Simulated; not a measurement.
Ni3Si: single-point calculation

- system: Ni3Si (P2₁/m, 8 atoms in the cell)
- method: DFT PBE, scalar-relativistic, plane waves, PAW, no spin polarisation

The structure derives from an entry of the Crystallography Open Database. It belongs to a series of runs on one base structure; here: mode 4 (139.8 1/cm) frozen in, largest displacement -0.060 A. Figures and captions count atoms from 1; the log counts them from 0 in places.

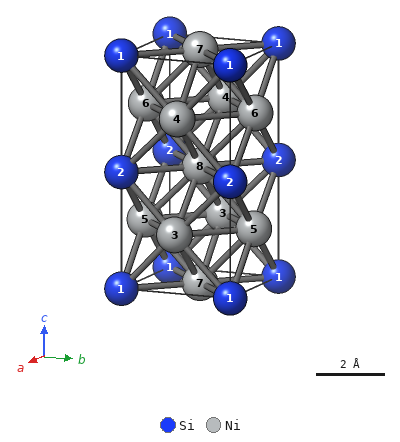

The structure as given in the input (ball-and-stick view of the cell of the calculation, seen slightly off an axis; atoms are numbered from 1 in the order of the input). An atom can appear more than once, as a periodic image. Near neighbours in the periodic cell (some may lie outside the picture): Si has 12 Ni at 2.44 to 2.52 Å; Ni has 8 Ni at 2.45 to 2.51 Å and 4 Si at 2.44 to 2.52 Å.

### Input file
```yaml
crystal:
  lattice:
    - [3.5062596409, 0.0, 0.0]
    - [0.0, 3.5062596409, 0.0]
    - [0.0, 0.0, 7.0125192817]
  atoms:
    - { symbol: Si, position: [0.0, 0.0, 0.0] }
    - { symbol: Si, position: [0.0, 0.0, 0.5] }
    - { symbol: Ni, position: [-0.0073287752, 0.4845365516, 0.25] }
    - { symbol: Ni, position: [0.0073287752, 0.5154634484, 0.75] }
    - { symbol: Ni, position: [0.4893544311, -0.0106455689, 0.25] }
    - { symbol: Ni, position: [0.5106455689, 0.0106455689, 0.75] }
    - { symbol: Ni, position: [0.5, 0.5, 0.0] }
    - { symbol: Ni, position: [0.5, 0.5, 0.5] }
basis:
  ecutwfc: 420
kpoints:
  mp_grid: { grid: [14, 14, 8] }
hamiltonian:
  xc: pbe
scf:
  occupations: { method: gaussian, width: 0.15 }
output:
  forces: true
  stress: true
  eigenvalues: true
```

Run on 2 threads of Intel Xeon @ 2.90GHz (Ice Lake), 32 GiB of memory available, shared host.

Launch command:
```bash
dft run input.yaml --threads 2 --pin off --max-ram 5120MiB --backend cpu --events-out ev --progress --plain --runs-dir out
```

### Log
```
Engine: dft, x86_64-unknown-linux-gnu
Pseudopotentials: kind: paw
Pseudopotential: Si, paw, valence charge 4, recommended cutoff 420 eV (normal), Si.paw
Pseudopotential: Ni, paw, valence charge 18, recommended cutoff 420 eV (normal), Ni.paw
Functional definition: PBE
  parameter kappa = 0.804
  parameter beta = 0.06672455060314922
  exchange = pbe_x(kappa = kappa, mu = beta*pi^2/3)
  correlation = pbe_c(beta = beta)
Crystal: 8 atoms, lattice volume = 86.211 Å³
Basis set: ecut = 420 eV, 1699 PW (Γ), exchange–correlation on 48×48×96 points (8 copies of the dense FFT grid, shifted against one another)
Bands: 70, of which v1, the nominal top of the filled ones, is band 58 counted from 1 (57 counted from 0)
Symmetry: 4 space group operations
Space group: P21/m (ITA 11), of the structure as read, at distance tolerance 4.4e-5 Å
k-points: 500 of 1568
Non-local potential: Si, projectors of the file, l = 0: 2, l = 1: 2, l = 2: 2
Non-local potential: Ni, projectors of the file, l = 0: 3, l = 1: 2, l = 2: 3, l = 3: 1
PAW form: soft (Blöchl's): semilocal exchange-correlation on the pseudo side does not see the compensation charge
PAW one-centre angular grid: Si, 110 points (default); XC on 64 Gauss nodes
PAW one-centre angular grid: Ni, 590 points (default); XC on 64 Gauss nodes
Initial density: superposition of atomic densities (neutral atoms: chi_scale 0, normalization atom), corrected by the library's trained network
Initial wavefunctions: pseudopotential atomic-orbital guess
Functional: x = pbe(κ = 0.804, μ = 0.2195149727645171), c = pbe(β = 0.06672455060314922)
SCF iter   1: F=—  HF=-36313.599192 eV  |F-HF|=—  |Δ(HF+E_count)|=         —  Δρ=3.15e-3  dr2=8.46e-3  ethr=1.77e-3  ⟨swp⟩=5.1  Hψ=120222  notcnv=0  defer=56
preconditioner: auto → Kerker (q_TF=auto, 2.867 Å⁻¹)  [metal: Δε(μ)=0.022 eV  Ē_g=7.352 eV  σ=0.150 eV  W_gap=0.08  n_scr=38 (ndim 8)  ℏωp=33.0 eV  f_vac=0.001  D(μ)=3.86/eV (n_scr^D=38)]
SCF iter   2: F=—  HF=-36313.598080 eV  |F-HF|=—  |Δ(HF+E_count)|=   1.11e-3  Δρ=1.86e-3  dr2=3.37e-3  ethr=7.29e-6  ⟨swp⟩=2.0  Hψ=60238  notcnv=0  defer=56
SCF iter   3: F=—  HF=-36313.597464 eV  |F-HF|=—  |Δ(HF+E_count)|=   6.16e-4  Δρ=8.20e-4  dr2=5.46e-4  ethr=2.90e-6  ⟨swp⟩=2.1  Hψ=47583  notcnv=0  defer=56
SCF iter   4: F=—  HF=-36313.597367 eV  |F-HF|=—  |Δ(HF+E_count)|=   9.71e-5  Δρ=2.86e-4  dr2=8.89e-5  ethr=4.71e-7  ⟨swp⟩=2.4  Hψ=48267  notcnv=0  defer=56
SCF iter   5: F=—  HF=-36313.597271 eV  |F-HF|=—  |Δ(HF+E_count)|=   9.54e-5  Δρ=1.07e-4  dr2=9.03e-6  ethr=7.67e-8  ⟨swp⟩=2.0  Hψ=44642  notcnv=0  defer=56
SCF iter   6: F=—  HF=-36313.597270 eV  |F-HF|=—  |Δ(HF+E_count)|=   1.46e-6  Δρ=1.53e-5  dr2=1.79e-7  ethr=7.79e-9  ⟨swp⟩=2.1  Hψ=47612  notcnv=0  defer=56
SCF iter   7: F=—  HF=-36313.597270 eV  |F-HF|=—  |Δ(HF+E_count)|=   1.27e-8  Δρ=1.37e-5  dr2=1.17e-7  ethr=8.62e-11  ⟨swp⟩=8.3  Hψ=153080  notcnv=0
SCF iter   8: F=-36313.597270 eV  HF=-36313.597270 eV  |F-HF|=1.21e-8  |Δ(HF+E_count)|=   1.86e-8  Δρ=4.00e-6  dr2=8.82e-9  ethr=8.62e-11  ⟨swp⟩=3.2  Hψ=96760  notcnv=0
SCF 1 converged in 8 iterations: F = -36313.597270 eV  dr2 = 8.82e-9
  greatest PAW one-centre occupation: 1.001 electrons in one spin orbital (limit 2), on the Ni atom at site 3 (counted from 0), in its partial waves of l = 1
```

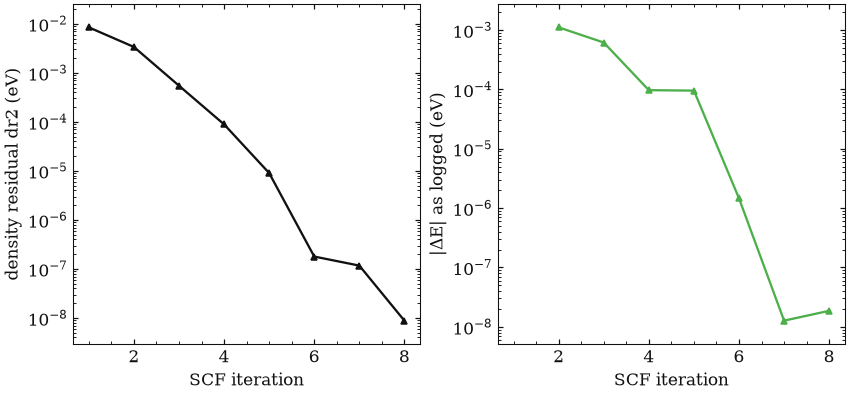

Convergence of the self-consistent field: density residual dr2 and size of the energy change against the SCF iteration. The residual falls at every step.

```
SCF converged after 8 iterations
Free energy (F): -36313.597270 eV
Harris-Foulkes:  -36313.597270 eV  (|F-HF|=1.21e-8)
Internal energy: -36313.553244 eV  (E = F + TS)
E sigma→0 (E₀):  -36313.575257 eV
Entropy (-TS):   -0.044026 eV (-5.503 meV/atom)
Fermi energy:    17.526373 eV
--- Per-component energies (eV) ---
  E_band       = -1689.911942
  E_kinetic    = 1791.813565
  E_local      = -23256.705697  (includes V_loc(G=0)·N_el)
  E_nonlocal   = 3863.737865
  E_hartree    = 9917.651284
  E_xc         = -626.379811
  E_vxc        = -759.539932  (∫ρ·V_xc dr)
  E_paw        = -10807.753819  (= ΣΔE_a)
  E_vpaw       = -3164.540563  (= ΣTr[D̂ρ^β])
  E_aug_tail   = 0.003031  (compensation charges beyond the density's cutoff)
  E_ewald      = -17195.919661
  E_smearing   = -0.044026  (= −TS)
  E_closure    = -0.000000  (closes the sum)
  Σ components = -36313.597270   (vs F -36313.597270, Δ=0.00e0)
--- Forces (eV/Å), atoms counted from 1 ---
  atom   1  Si    -0.00000000     0.00000000     0.00000000
  atom   2  Si    -0.00000000     0.00000000     0.00000000
  atom   3  Ni     0.10753544     0.22932898     0.00000000
  atom   4  Ni    -0.10753544    -0.22932898    -0.00000000
  atom   5  Ni     0.15759400     0.15680111     0.00000000
  atom   6  Ni    -0.15759400    -0.15680111    -0.00000000
  atom   7  Ni     0.00000000    -0.00000000    -0.00000000
  atom   8  Ni     0.00000000    -0.00000000    -0.00000000
  max |Σ_I F_I| component: 2.78e-17 eV/Å
--- Stress (GPa, compression-positive) ---
        0.141982      -0.102250      -0.000000
       -0.102250       0.206432      -0.000000
       -0.000000      -0.000000       0.332620
  P = ⅓ Tr σ = 0.2270 GPa (2.270 kbar)
--- Band table (eV; the first three rows and the last of 500) ---
  k-point 0: bands = ["-85.6806", "-85.6690", "-85.6558", "-85.6452", "-85.6450", "-85.6442", "-46.1542", "-46.1524", "-46.1513", "-46.1270", "-46.1259", "-46.1230", "-46.1113", "-46.1062", "-46.0988", "-46.0953", "-46.0947", "-46.0921", "-45.9711", "-45.9490", "-45.9487", "-45.9349", "-45.9347", "-45.9332", "5.5189", "7.5764", "9.7171", "12.5781", "13.4198", "13.4215", "13.5900", "13.7169", "13.7226", "13.9398", "13.9420", "13.9444", "14.4114", "14.6041", "15.2967", "15.2995", "15.4339", "15.5369", "15.9518", "15.9529", "15.9645", "16.1789", "16.1876", "16.2023", "16.2377", "16.5821", "16.5839", "16.6911", "16.8805", "16.8837", "16.9493", "17.2183", "17.5382", "17.5424", "17.5425", "17.5440", "21.0759", "21.0871", "22.2284", "22.6563", "22.7079", "22.7663", "23.4758", "23.8177", "23.8383", "25.0796"]
  k-point 1: bands = ["-85.6803", "-85.6698", "-85.6550", "-85.6452", "-85.6450", "-85.6444", "-46.1533", "-46.1517", "-46.1506", "-46.1285", "-46.1275", "-46.1244", "-46.1101", "-46.1052", "-46.0991", "-46.0953", "-46.0947", "-46.0922", "-45.9695", "-45.9485", "-45.9482", "-45.9357", "-45.9354", "-45.9337", "5.5648", "7.3997", "9.9519", "12.5892", "13.3521", "13.4531", "13.5465", "13.7288", "13.7356", "13.9357", "13.9379", "13.9582", "14.3857", "14.5345", "15.2880", "15.2908", "15.4598", "15.5289", "15.8358", "15.8594", "15.9368", "16.2056", "16.2228", "16.2454", "16.3216", "16.4302", "16.6524", "16.7388", "16.8837", "16.8964", "16.9485", "17.1992", "17.5426", "17.5430", "17.6205", "17.6268", "20.7421", "20.7541", "22.3754", "22.6708", "23.0811", "23.1302", "23.4922", "23.8199", "23.9661", "25.1322"]
  k-point 2: bands = ["-85.6794", "-85.6717", "-85.6532", "-85.6456", "-85.6450", "-85.6449", "-46.1506", "-46.1497", "-46.1485", "-46.1321", "-46.1315", "-46.1282", "-46.1076", "-46.1030", "-46.0999", "-46.0958", "-46.0945", "-46.0925", "-45.9653", "-45.9476", "-45.9468", "-45.9382", "-45.9368", "-45.9350", "5.7016", "7.0185", "10.5008", "12.5850", "13.1703", "13.4311", "13.5461", "13.7616", "13.7721", "13.9211", "13.9240", "13.9984", "14.3190", "14.3592", "15.2747", "15.2773", "15.4945", "15.5355", "15.6358", "15.6876", "15.8932", "16.0851", "16.3154", "16.3326", "16.3595", "16.4731", "16.7102", "16.7803", "16.8691", "16.8850", "16.9476", "17.1434", "17.5427", "17.5431", "17.8877", "17.8961", "20.1201", "20.1317", "22.6056", "22.7068", "23.5364", "23.6949", "23.8867", "23.9424", "24.4231", "25.2801"]
  k-point 499: bands = ["-85.6580", "-85.6580", "-85.6570", "-85.6570", "-85.6547", "-85.6547", "-46.1762", "-46.1762", "-46.1567", "-46.1567", "-46.1563", "-46.1563", "-46.0766", "-46.0766", "-46.0618", "-46.0618", "-46.0608", "-46.0608", "-46.0414", "-46.0414", "-45.9276", "-45.9276", "-45.9030", "-45.9030", "9.1923", "9.1923", "11.9651", "11.9651", "11.9668", "11.9668", "13.4356", "13.4356", "13.5794", "13.5794", "14.4640", "14.4640", "14.4670", "14.4670", "15.2893", "15.2893", "15.3032", "15.3032", "15.3739", "15.3739", "15.5556", "15.5556", "16.2460", "16.2460", "16.2651", "16.2651", "16.3307", "16.3307", "16.4288", "16.4288", "16.4399", "16.4399", "17.0197", "17.0197", "17.7297", "17.7297", "17.7373", "17.7373", "19.9650", "19.9650", "22.5393", "22.5393", "22.5563", "22.5563", "23.9085", "23.9085"]
```

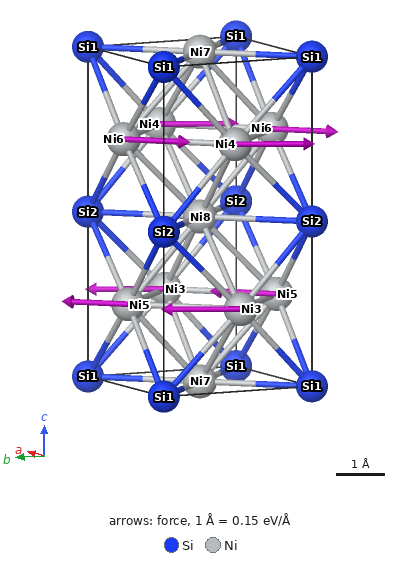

Forces on the atoms as pink arrows (ball-and-stick view of the cell of the calculation, seen at an oblique angle; atoms are numbered from 1 in the order of the input). The largest act on Ni3, Ni4 (0.25 eV/Å); Ni5, Ni6 (0.22 eV/Å). The geometry is not a stationary point of this energy.

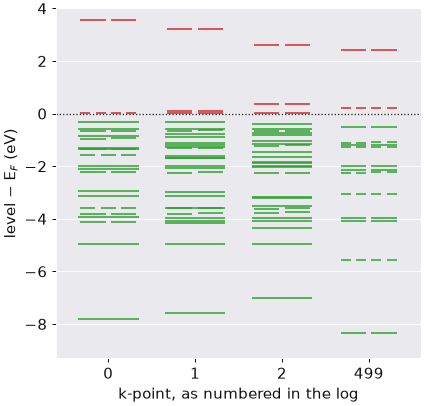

Kohn–Sham levels near the Fermi level (dotted) at the few k-points that the log prints; levels within 0.02 eV of each other stand side by side. The system is metallic on the full mesh.

### Key numbers

| quantity | value |
| --- | --- |
| outcome | converged |
| space group (tolerance 0.01 Å) | P2₁/m (11) |
| electrons treated | 116 |
| free energy | −36313.5973 eV |
| Fermi energy | 17.526 eV |
| gap on the k-point mesh | none (metallic) |
| pressure | 0.23 GPa |
| largest force (length of the vector) | 0.253 eV/Å |
| wall time | 76 s (CPU time 2.5 min) |
| peak memory | 2 GiB |

### Remarks

The run has no spin polarisation, so a magnetic state may lie lower.
